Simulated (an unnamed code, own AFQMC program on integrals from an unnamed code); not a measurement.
# CH₂ (triplet): AFQMC on the coupled-cluster ladder at distance C1–H2 = 2.329 Å, cc-pVDZ

How near does AFQMC come to the top of the ladder for CH₂ (triplet)?

The runs use the unnamed code, Gaussian basis, and an in-house AFQMC program on its integrals; all values are calculated; cc-pVDZ, frozen cores.

To be run: Full CI; PBE (unrestricted); r2SCAN (unrestricted); PBE0 (unrestricted); B3LYP (unrestricted); wB97M-V (unrestricted); B2PLYP (unrestricted); CCSD(T) on ROHF; Full CI; Full CI (quintet); CCSDT(Q) on ROHF; Phaseless AFQMC, CISD trial on ROHF; Phaseless AFQMC, single-determinant trial on ROHF; Phaseless AFQMC, first-order trial on ROHF; CCSD(T) on UHF; Full CI; CCSDT(Q) on UHF; Phaseless AFQMC, CISD trial on UHF; Phaseless AFQMC, first-order trial on UHF; Phaseless AFQMC, single-determinant trial on UHF; Phaseless AFQMC, first-order trial on UHF.

2 further runs of the same task are left out: 2 that didn't finish.

## 1. The system

The geometry derives from a PBE0/def2-TZVP stationary point (not a proven minimum). One bond is set to the value named and the two fragments are kept rigid.

3 atoms, charge 0, spin multiplicity 3.

Atoms are counted from 1 here; the program's logs count them from 0.

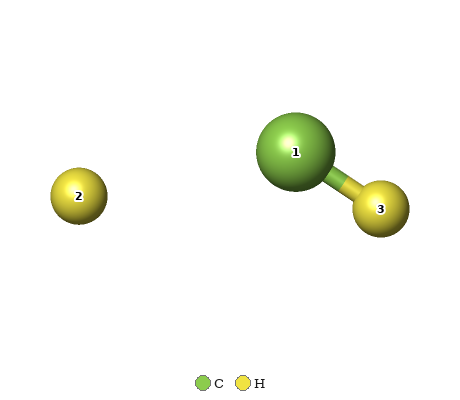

The geometry (carbon green, hydrogen yellow); atoms are numbered from 1 in the order of the file.

## 2. Full CI

in.yaml reads:

```yaml
crystal:
  periodic: [false, false, false]
  atoms:
    - {symbol: C, position_ang: [0.000000, -0.094074, 0.082936]}
    - {symbol: H, position_ang: [0.000000, 0.800594, -2.067369]}
    - {symbol: H, position_ang: [0.000000, 0.320394, 1.079097]}
basis:
  gaussian: {orbitals: cc-pVDZ}
magnetization: {spin_polarized: false, initial_magnetization: 2}
correlation: {method: fci, electrons: outside_noble_gas}
```

Launch:

```bash
$ dft run in.yaml --threads 1 --pin off --events-out ev --progress --plain --max-ram 1382MiB
```

Standard output, shortened:

```text
Functional definition: HF
  name "HF"
  cite "Fock, Z. Phys. 61, 126 (1930) doi:10.1007/BF01340294"
  parent pbe
[...]
401 factors; integrals over basis functions are off by at most 1.6e-7 eV
[...]
mean field -1054.83300130 eV, -38.7643978063 hartree, gradient 1.9e-6 eV, S^2 2.000000; 7 other end points of the search recorded, 0 dependent functions left out
[...]
determinant -1054.83300130 eV, -38.7643978063 hartree, with singles and doubles -1057.90255941 eV, -38.8772019861 hartree
determinant -1054.65882993 eV, -38.7579971265 hartree, with singles and doubles -1057.64962109 eV, -38.8679066743 hartree
determinant -1054.83300130 eV, -38.7643978063 hartree, with singles and doubles -1057.99100349 eV, -38.8804522462 hartree
determinant -1054.65882993 eV, -38.7579971265 hartree, with singles and doubles -1057.64987443 eV, -38.8679159845 hartree
unrestricted determinant -1055.41151116 eV, -38.7856576516 hartree, S^2 2.8938
1 core orbitals not correlated: weight in the atoms' cores, before any rotation towards them, 1.000 or more for the frozen orbitals, at most 0.000 for the correlated occupied ones
reference -1054.83300130 eV, -38.7643978063 hartree; 4, 2 occupied and 19, 21 virtual orbitals, 401 factors
state -1058.18175651 eV, -38.8874622905 hartree
Total energy: -1058.18175651 eV, -38.8874622905 hartree
```

Wall time 4.1 s (1 thread of Intel Xeon 6975P-C (Granite Rapids), shared host).

From the report: 1,563,320 determinants, symmetry A''.

## 3. PBE (unrestricted)

Edit in.yaml of step 2 so:

```diff
@@ -8,3 +8,4 @@
   gaussian: {orbitals: cc-pVDZ}
-magnetization: {spin_polarized: false, initial_magnetization: 2}
-correlation: {method: fci, electrons: outside_noble_gas}
+magnetization: {spin_polarized: true, initial_magnetization: 2}
+hamiltonian: {xc: {name: PBE}}
+output: {orbitals: {seedname: orbitals}}
```

Same command.

Standard output, shortened:

```text
Functional definition: PBE
  name "PBE"
  cite "Perdew, Burke & Ernzerhof, Phys. Rev. Lett. 77, 3865 (1996) doi:10.1103/PhysRevLett.77.3865"
  parent pbe
[...]
296 factors; their error is unknown
[...]
mean field -1059.35584371 eV, -38.9306091991 hartree, gradient 2.2e-5 eV, S^2 2.132651; 4 other end points of the search recorded, 0 dependent functions left out
reference -1059.35586836 eV, -38.9306101049 hartree; 5, 3 occupied and 19, 21 virtual orbitals, 296 factors
Total energy: -1059.35586836 eV, -38.9306101049 hartree
```

It took 0.42 s on 1 thread of Intel Xeon 6975P-C (Granite Rapids), shared host.

From the report: ⟨S²⟩ of the determinant 2.133 (pure triplet: 2.00).

## 4. r2SCAN (unrestricted)

Edit in.yaml of step 3 so:

```diff
@@ -9,3 +9,2 @@
 magnetization: {spin_polarized: true, initial_magnetization: 2}
-hamiltonian: {xc: {name: PBE}}
-output: {orbitals: {seedname: orbitals}}
+hamiltonian: {xc: {name: r2SCAN}}
```

Same command.

Standard output, shortened:

```text
Functional definition: r2SCAN
  name "r2SCAN"
  cite "Furness, Kaplan, Ning, Perdew & Sun, J. Phys. Chem. Lett. 11, 8208 (2020) doi:10.1021/acs.jpclett.0c02405"
  cite "Furness, Kaplan, Ning, Perdew & Sun, J. Phys. Chem. Lett. 11, 9248 (2020) doi:10.1021/acs.jpclett.0c03077"
  parent r2scan
[...]
296 factors; their error is unknown
[...]
mean field -1060.41894987 eV, -38.9696776299 hartree, gradient 2.2e-5 eV, S^2 2.237481; 1 other end points of the search recorded, 0 dependent functions left out
reference -1060.41895776 eV, -38.9696779200 hartree; 5, 3 occupied and 19, 21 virtual orbitals, 296 factors
Total energy: -1060.41895776 eV, -38.9696779200 hartree
```

It took 0.63 s on 1 thread of Intel Xeon 6975P-C (Granite Rapids), shared host.

From the report: ⟨S²⟩ of the determinant 2.237 (pure triplet: 2.00).

## 5. PBE0 (unrestricted)

Edit in.yaml of step 4 so:

```diff
@@ -9,2 +9,3 @@
 magnetization: {spin_polarized: true, initial_magnetization: 2}
-hamiltonian: {xc: {name: r2SCAN}}
+hamiltonian: {xc: {name: PBE0}}
+output: {orbitals: {seedname: orbitals}}
```

Same command.

Standard output, shortened:

```text
Functional definition: PBE0
  name "PBE0"
  cite "Adamo & Barone, J. Chem. Phys. 110, 6158 (1999) doi:10.1063/1.478522"
  cite "Perdew, Burke & Ernzerhof, Phys. Rev. Lett. 77, 3865 (1996) doi:10.1103/PhysRevLett.77.3865"
  parent pbe
[...]
220 factors; integrals over basis functions are off by at most 7.0e-4 eV
[...]
mean field -1059.55725481 eV, -38.9380109207 hartree, gradient 2.1e-5 eV, S^2 2.213108; 1 other end points of the search recorded, 0 dependent functions left out
reference -1059.55727425 eV, -38.9380116351 hartree; 5, 3 occupied and 19, 21 virtual orbitals, 220 factors
Total energy: -1059.55727425 eV, -38.9380116351 hartree
```

Run time: 0.27 s. Hardware: 1 thread of Intel Xeon 6975P-C (Granite Rapids), shared host.

From the report: ⟨S²⟩ of the determinant 2.213 (pure triplet: 2.00).

## 6. B3LYP (unrestricted)

Edit in.yaml of step 5 so:

```diff
@@ -9,3 +9,2 @@
 magnetization: {spin_polarized: true, initial_magnetization: 2}
-hamiltonian: {xc: {name: PBE0}}
-output: {orbitals: {seedname: orbitals}}
+hamiltonian: {xc: {name: B3LYP}}
```

Launched as before.

Standard output, shortened:

```text
Functional definition: B3LYP
  name "B3LYP"
  cite "Stephens, Devlin, Chabalowski & Frisch, J. Phys. Chem. 98, 11623 (1994) doi:10.1021/j100096a001"
  cite "Becke, Phys. Rev. A 38, 3098 (1988) doi:10.1103/PhysRevA.38.3098"
  cite "Lee, Yang & Parr, Phys. Rev. B 37, 785 (1988) doi:10.1103/PhysRevB.37.785"
  cite "Vosko, Wilk & Nusair, Can. J. Phys. 58, 1200 (1980) doi:10.1139/p80-159"
[...]
220 factors; integrals over basis functions are off by at most 7.0e-4 eV
[...]
mean field -1061.14424371 eV, -38.9963316868 hartree, gradient 4.6e-6 eV, S^2 2.145376; 1 other end points of the search recorded, 0 dependent functions left out
reference -1061.14441476 eV, -38.9963379730 hartree; 5, 3 occupied and 19, 21 virtual orbitals, 220 factors
Total energy: -1061.14441476 eV, -38.9963379730 hartree
```

It took 0.24 s on 1 thread of Intel Xeon 6975P-C (Granite Rapids), shared host.

From the report: ⟨S²⟩ of the determinant 2.145 (pure triplet: 2.00).

## 7. wB97M-V (unrestricted)

Edit in.yaml of step 6 so:

```diff
@@ -9,2 +9,3 @@
 magnetization: {spin_polarized: true, initial_magnetization: 2}
-hamiltonian: {xc: {name: B3LYP}}
+hamiltonian: {xc: {name: wB97M-V}}
+output: {orbitals: {seedname: orbitals}}
```

Same command.

Standard output, shortened:

```text
Functional definition: wB97M-V
  name "wB97M-V"
  cite "Mardirossian & Head-Gordon, J. Chem. Phys. 144, 214110 (2016) doi:10.1063/1.4952647"
  cite "Becke, J. Chem. Phys. 107, 8554 (1997) doi:10.1063/1.475007"
  cite "Vydrov & Van Voorhis, J. Chem. Phys. 133, 244103 (2010) doi:10.1063/1.3521275"
  # Of w^i u^j: cxij and so on, Table III.
[...]
  gx(w, u) = 1 - cx + cx01*u + cx10*w
[...]
220 factors; integrals over basis functions are off by at most 7.0e-4 eV
79 factors; integrals over basis functions are off by at most 2.9e-5 eV
[...]
mean field -1060.07655005 eV, -38.9570946687 hartree, gradient 1.3e-5 eV, S^2 2.084715; 1 other end points of the search recorded, 0 dependent functions left out
reference -1060.07657507 eV, -38.9570955882 hartree; 5, 3 occupied and 19, 21 virtual orbitals, 220 factors
Total energy: -1060.07657507 eV, -38.9570955882 hartree
```

It took 0.84 s on 1 thread of Intel Xeon 6975P-C (Granite Rapids), shared host.

From the report: ⟨S²⟩ of the determinant 2.085 (pure triplet: 2.00).

## 8. B2PLYP (unrestricted)

Edit in.yaml of step 7 so:

```diff
@@ -9,3 +9,3 @@
 magnetization: {spin_polarized: true, initial_magnetization: 2}
-hamiltonian: {xc: {name: wB97M-V}}
-output: {orbitals: {seedname: orbitals}}
+hamiltonian: {xc: {name: B2PLYP}}
+correlation: {electrons: outside_noble_gas}
```

Same command.

Standard output, shortened:

```text
Functional definition: B2PLYP
  name "B2PLYP"
  cite "Grimme, J. Chem. Phys. 124, 034108 (2006) doi:10.1063/1.2148954"
  cite "Becke, Phys. Rev. A 38, 3098 (1988) doi:10.1103/PhysRevA.38.3098"
  cite "Lee, Yang & Parr, Phys. Rev. B 37, 785 (1988) doi:10.1103/PhysRevB.37.785"
[...]
220 factors; integrals over basis functions are off by at most 7.0e-4 eV
[...]
mean field -1059.01834832 eV, -38.9182064723 hartree, gradient 5.0e-6 eV, S^2 2.232768; 2 other end points of the search recorded, 0 dependent functions left out
1 core orbitals not correlated: weight in the atoms' cores, before any rotation towards them, 1.000 or more for the frozen orbitals, at most 0.000 for the correlated occupied ones
reference -1059.01845934 eV, -38.9182105523 hartree; 4, 2 occupied and 19, 21 virtual orbitals, 220 factors
second order -2.59379643 eV of doubles, -0.00000000 eV of singles
Total energy: -1059.71878438 eV, -38.9439470226 hartree
```

Run time: 0.27 s. Hardware: 1 thread of Intel Xeon 6975P-C (Granite Rapids), shared host.

From the report: ⟨S²⟩ of the determinant 2.233 (pure triplet: 2.00).

## 9. CCSD(T) on ROHF

Edit in.yaml of step 8 so:

```diff
@@ -8,4 +8,3 @@
   gaussian: {orbitals: cc-pVDZ}
-magnetization: {spin_polarized: true, initial_magnetization: 2}
-hamiltonian: {xc: {name: B2PLYP}}
-correlation: {electrons: outside_noble_gas}
+magnetization: {spin_polarized: false, initial_magnetization: 2}
+correlation: {method: ccsd_t, electrons: outside_noble_gas, hamiltonian_folder: ham}
```

The command is unchanged.

Standard output, shortened:

```text
Functional definition: HF
  name "HF"
  cite "Fock, Z. Phys. 61, 126 (1930) doi:10.1007/BF01340294"
  parent pbe
[...]
220 factors; integrals over basis functions are off by at most 7.0e-4 eV
[...]
mean field -1054.83297550 eV, -38.7643968582 hartree, gradient 1.8e-6 eV, S^2 2.000000; 7 other end points of the search recorded, 0 dependent functions left out
[...]
reference -1054.83297550 eV, -38.7643968582 hartree; 4, 2 occupied and 19, 21 virtual orbitals, 220 factors
second order -2.23014640 eV of doubles, -0.07937322 eV of singles
cycle   1  -3.15813938 eV  change   -2.5e-6 eV  update   2.8e-6
[...]
cycle   6  -3.15815062 eV  change   -2.7e-6 eV  update   8.7e-7
perturbative correction -0.09647581 eV, -0.0035454207 hartree
Total energy: -1058.08760194 eV, -38.8840021736 hartree
```

Run time: 0.63 s. Hardware: 1 thread of Intel Xeon 6975P-C (Granite Rapids), shared host.

From the report: correlation -3.2546 eV; T1 0.098; largest double amplitude 0.16.

This run also writes the integrals to the folder ham.

## 10. Full CI

in.yaml reads:

```yaml
hamiltonian:
  integrals:
    folder: ../ham
correlation: {method: fci}
```

Same command.

Standard output:

```text
Functional definition: HF
  name "HF"
  cite "Fock, Z. Phys. 61, 126 (1930) doi:10.1007/BF01340294"
  parent pbe
  exchange = exact_x
  correlation = 0
reference -1054.83297550 eV, -38.7643968582 hartree; 4, 2 occupied and 19, 21 virtual orbitals, 220 factors
state -1058.18191534 eV, -38.8874681274 hartree
Total energy: -1058.18191534 eV, -38.8874681274 hartree
```

Wall time 20 s (1 thread of Intel Xeon 6975P-C (Granite Rapids), shared host).

From the report: 1,119,790 determinants.

## 11. Full CI (quintet)

in.yaml reads:

```yaml
crystal:
  periodic: [false, false, false]
  atoms:
    - {symbol: C, position_ang: [0.000000, -0.094074, 0.082936]}
    - {symbol: H, position_ang: [0.000000, 0.800594, -2.067369]}
    - {symbol: H, position_ang: [0.000000, 0.320394, 1.079097]}
basis:
  gaussian: {orbitals: cc-pVDZ}
magnetization: {spin_polarized: false, initial_magnetization: 4}
correlation: {method: fci, electrons: outside_noble_gas}
```

Same command.

Standard output, shortened:

```text
Functional definition: HF
  name "HF"
  cite "Fock, Z. Phys. 61, 126 (1930) doi:10.1007/BF01340294"
  parent pbe
[...]
403 factors; integrals over basis functions are off by at most 1.6e-7 eV
[...]
mean field -1054.89137579 eV, -38.7665430294 hartree, gradient 1.3e-6 eV, S^2 6.000000; 0 other end points of the search recorded, 0 dependent functions left out
[...]
1 core orbitals not correlated: weight in the atoms' cores, before any rotation towards them, 1.000 or more for the frozen orbitals, at most 0.000 for the correlated occupied ones
reference -1054.89137579 eV, -38.7665430294 hartree; 5, 1 occupied and 18, 22 virtual orbitals, 403 factors
state -1057.07495069 eV, -38.8467879268 hartree
Total energy: -1057.07495069 eV, -38.8467879268 hartree
```

Run time: 5.5 s. Hardware: 1 thread of Intel Xeon 6975P-C (Granite Rapids), shared host.

From the report: 388,960 determinants, symmetry A''.

## 12. CCSDT(Q) on ROHF

Edit in.yaml of step 11 so:

```diff
@@ -8,3 +8,3 @@
   gaussian: {orbitals: cc-pVDZ}
-magnetization: {spin_polarized: false, initial_magnetization: 4}
-correlation: {method: fci, electrons: outside_noble_gas}
+magnetization: {spin_polarized: false, initial_magnetization: 2}
+correlation: {method: ccsdt_q, electrons: outside_noble_gas}
```

Same command.

Standard output, shortened:

```text
Functional definition: HF
  name "HF"
  cite "Fock, Z. Phys. 61, 126 (1930) doi:10.1007/BF01340294"
  parent pbe
[...]
401 factors; integrals over basis functions are off by at most 1.6e-7 eV
[...]
mean field -1054.83300130 eV, -38.7643978063 hartree, gradient 1.9e-6 eV, S^2 2.000000; 7 other end points of the search recorded, 0 dependent functions left out
[...]
reference -1054.83300130 eV, -38.7643978063 hartree; 4, 2 occupied and 19, 21 virtual orbitals, 401 factors
second order -2.23015954 eV of doubles, -0.07937290 eV of singles
cycle   1  -2.78465620 eV  change   -4.7e-1 eV  update   5.6e-2
[...]
cycle  38  -3.33962372 eV  change    6.4e-8 eV  update   1.1e-7
perturbative correction -0.01006468 eV, -0.0003698702 hartree
Total energy: -1058.18268970 eV, -38.8874965843 hartree
```

Wall time 2.5 s (1 thread of Intel Xeon 6975P-C (Granite Rapids), shared host).

From the report: correlation -3.3497 eV; T1 0.137; largest double amplitude 0.29.

## 13. Phaseless AFQMC, CISD trial on ROHF

It reads the integrals that the CCSD(T) run on this determinant wrote.

Launch:

```bash
$ afqmc ham --method phaseless --trial cisd --walkers 110 --populations 1 --least-time 40 --time-step 0.005 --steps-per-block 50 --equilibration-blocks 40 --max-blocks 300 --target-error 0.00058 --factor-cut 1e-05 --start spin_pure --seed 362 --release-times 0.24,0.5,1,1.5 --release-step 0.02 --release-every 4 --taylor-order 6
```

Standard output:

```text
orbitals 23  electrons 4 2  factors 148 of 220
reference energy -38.76439686 Eh
CCSD correlation -0.11605990 Eh in 24 cycles, weight of the determinant in the CISD state 0.7834
energy of the start -38.880457 Eh
 block  time / (1/Eh)  mean weight  energy / Eh
     1     0.250  1.0003  -38.880295
     2     0.500  1.0009  -38.880694
     3     0.750  1.0008  -38.881063
     4     1.000  1.0006  -38.880926
     5     1.250  1.0002  -38.881590
     6     1.500  1.0004  -38.881807
     7     1.750  0.9992  -38.881311
     8     2.000  1.0001  -38.882366
     9     2.250  1.0006  -38.881707
    10     2.500  1.0002  -38.882182
    11     2.750  0.9993  -38.883698
    16     4.000  0.9996  -38.882416
    21     5.250  0.9987  -38.881193
    26     6.500  1.0007  -38.881913
    31     7.750  1.0012  -38.882349
    36     9.000  0.9998  -38.882314
    41    10.250  0.9986  -38.882157
    46    11.500  1.0011  -38.882022
    51    12.750  1.0008  -38.886125
    56    14.000  1.0002  -38.883649
    61    15.250  1.0000  -38.881799
    66    16.500  1.0001  -38.884471
    71    17.750  1.0003  -38.885549
    76    19.000  0.9995  -38.885518
    81    20.250  1.0013  -38.881553
    86    21.500  0.9995  -38.885155
    91    22.750  0.9995  -38.884243
    96    24.000  1.0020  -38.883887
   101    25.250  1.0012  -38.885762
   106    26.500  0.9990  -38.883650
   111    27.750  0.9994  -38.882912
   116    29.000  0.9995  -38.887104
   121    30.250  0.9999  -38.883633
   126    31.500  1.0012  -38.886398
   131    32.750  0.9995  -38.884329
   136    34.000  0.9993  -38.887402
   141    35.250  0.9992  -38.884425
   146    36.500  0.9997  -38.883927
   151    37.750  1.0007  -38.884303
   156    39.000  0.9994  -38.882368
   161    40.250  1.0006  -38.887481
   166    41.500  0.9998  -38.887704
   171    42.750  1.0006  -38.883069
   176    44.000  0.9983  -38.886965
   181    45.250  1.0002  -38.887062
   186    46.500  0.9993  -38.883463
   191    47.750  1.0003  -38.886500
   196    49.000  0.9995  -38.883732
blocks merged  error / Eh  count
     1  0.000161  160
     2  0.000196  80
     4  0.000221  40
     8  0.000282  20
    16  0.000305  10
released: time / (1/Eh)  energy / Eh  error  mean overlap
  0.24  -38.884339  0.000382  1.0080
  0.50  -38.884429  0.000283  0.9980
  1.00  -38.884579  0.000403  1.0000
  1.50  -38.884810  0.000338  1.0024
energy -38.884558 +/- 0.000282 Eh
```

Energy -1058.1027 ± 0.0077 eV. The run doesn't count as converged. Caveats: constraint bias not in the error; error not settled.

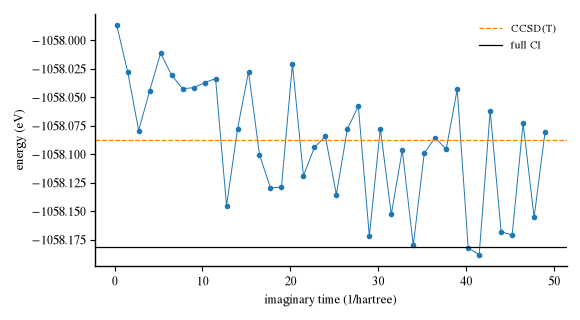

Block energies along the walk.

## 14. Phaseless AFQMC, single-determinant trial on ROHF (settings varied)

It reads the integrals that the CCSD(T) run on this determinant wrote.

Launch:

```bash
$ afqmc ham --method phaseless --trial hf --walkers 20 --populations 1 --least-time 40 --time-step 0.02 --steps-per-block 10 --equilibration-blocks 50 --max-blocks 100 --target-error 0.00116 --factor-cut 1e-05 --start spin_pure --seed 9925 --taylor-order 4
```

Standard output:

```text
orbitals 23  electrons 4 2  factors 148 of 220
reference energy -38.76439686 Eh
CCSD correlation -0.11605990 Eh in 24 cycles, weight of the determinant in the CISD state 0.7834
energy of the start -38.764398 Eh
 block  time / (1/Eh)  mean weight  energy / Eh
     1     0.200  0.9984  -38.793359
     2     0.400  0.9910  -38.815891
     3     0.600  1.0006  -38.834030
     4     0.800  1.0112  -38.833687
     5     1.000  1.0071  -38.842263
     6     1.200  1.0027  -38.848956
     7     1.400  1.0165  -38.845673
     8     1.600  1.0115  -38.849681
     9     1.800  0.9992  -38.882379
    10     2.000  1.0006  -38.861661
    13     2.600  1.0050  -38.869371
    16     3.200  1.0019  -38.915764
    19     3.800  0.9920  -38.862095
    22     4.400  0.9997  -38.866360
    25     5.000  1.0013  -38.880509
    28     5.600  0.9856  -38.865654
    31     6.200  0.9876  -38.866252
    34     6.800  0.9901  -38.898626
    37     7.400  0.9916  -38.847526
    40     8.000  1.0077  -38.840455
    43     8.600  0.9964  -38.868060
    46     9.200  1.0021  -38.860739
    49     9.800  1.0086  -38.861272
    52    10.400  1.0055  -38.859570
    55    11.000  1.0074  -38.894580
    58    11.600  0.9878  -38.878382
    61    12.200  1.0032  -38.858122
    64    12.800  1.0031  -38.895682
    67    13.400  0.9984  -38.886612
    70    14.000  1.0082  -38.929055
    73    14.600  1.0099  -38.860249
    76    15.200  1.0115  -38.917327
    79    15.800  1.0109  -38.857264
    82    16.400  0.9886  -38.880741
    85    17.000  1.0120  -38.900977
    88    17.600  1.0059  -38.893723
    91    18.200  0.9900  -38.885886
    94    18.800  0.9994  -38.855076
    97    19.400  0.9989  -38.920844
   100    20.000  1.0051  -38.866318
   103    20.600  0.9897  -38.899740
   106    21.200  1.0181  -38.930028
   109    21.800  1.0076  -38.906443
   112    22.400  1.0011  -38.881468
   115    23.000  0.9996  -38.885853
   118    23.600  1.0019  -38.886527
   121    24.200  0.9973  -38.907964
   124    24.800  0.9777  -38.885038
   127    25.400  1.0083  -38.847923
   130    26.000  0.9983  -38.880433
   133    26.600  0.9928  -38.885426
   136    27.200  0.9850  -38.902009
   139    27.800  0.9967  -38.877803
   142    28.400  1.0000  -38.897829
   145    29.000  0.9881  -38.885833
   148    29.600  1.0030  -38.860492
blocks merged  error / Eh  count
     1  0.002133  100
     2  0.002691  50
     4  0.002698  25
     8  0.002981  12
energy -38.884876 +/- 0.002698 Eh
```

Energy -1058.1114 ± 0.0734 eV. The run doesn't count as converged. Caveats: constraint bias not in the error; error not settled; error above the target.

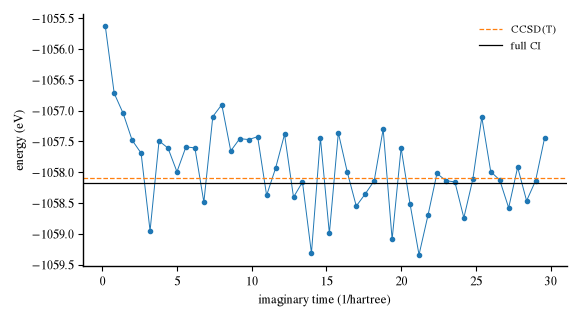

Block energies along the walk.

(Part 1 of 2 ends here.)
